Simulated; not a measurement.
# Bands of HfSeS along high-symmetry lines

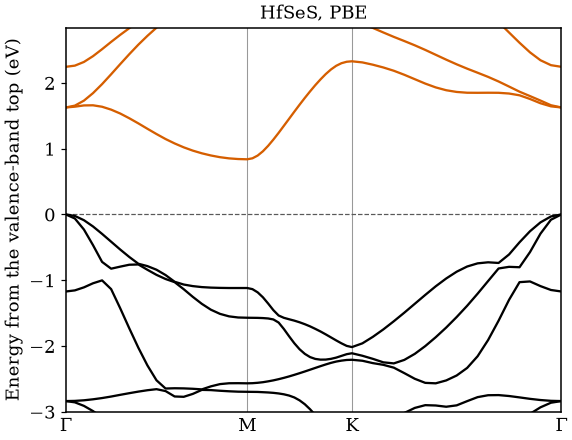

A single layer of HfSeS with an oblique cell, 3.0 Å from its lowest to its highest nuclei, with a = 3.711 Å and b = 6.428 Å in the plane at 150.0°. These bands were calculated with the PBE functional (a plane-wave cutoff of 420 eV and 14 × 14 × 1 k-points). Zero is the top of the valence band.

On the lines shown, the highest filled state is at Γ, the lowest empty one at M. That makes an indirect gap of 0.84 eV. Vertical transitions start at 1.63 eV, at Γ. Spin–orbit coupling is left out.

| point | highest filled (eV) | lowest empty (eV) | difference (eV) |
| --- | --- | --- | --- |
| Γ | 0.00 | 1.63 | 1.63 |
| M | −1.12 | 0.84 | 1.96 |
| K | −2.02 | 2.33 | 4.34 |

Cost of the run (SCF and bands, PBE, HfSeS, 3 atoms, k-mesh 14×14×1, cutoff 420 eV): 11 s of wall time on 4 threads of AMD EPYC 7R13 (Zen 3), shared host.
